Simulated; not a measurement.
# Fe₃P: which moments are parallel?

Fe₃P in the tetragonal space group I4̄. Collinear spins, PBEsol. Arrows show the moments; their direction in space is only a way to draw them. Other atoms are drawn small. Thin lines mark a cell that repeats in the calculation.

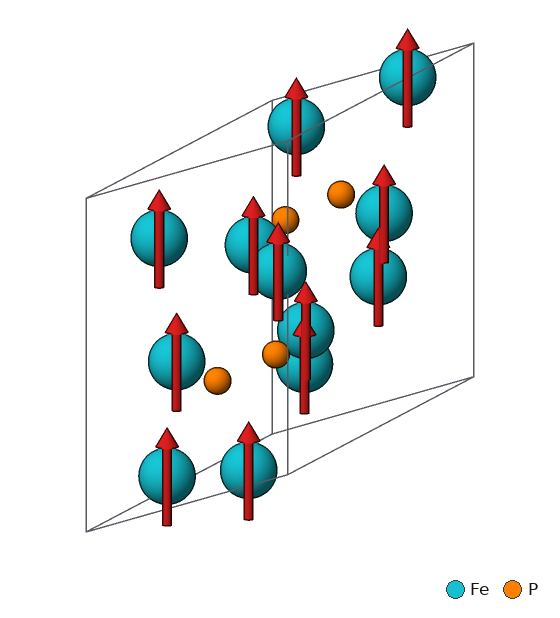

The Fe atoms carry 1.48 to 2.23 μB each, as the program attributes them to the atoms. All Fe moments point the same way: the order is ferromagnetic. Whether this order is the lowest in energy takes runs of other orders to tell.

Run time: 18 s on 1 × NVIDIA GB200 (shared by up to 2 runs) with 32 threads of Arm Neoverse V2, shared host (SCF, PBEsol, spin-polarised, Fe3P, 16 atoms, k-mesh 10×10×10, cutoff 420 eV).
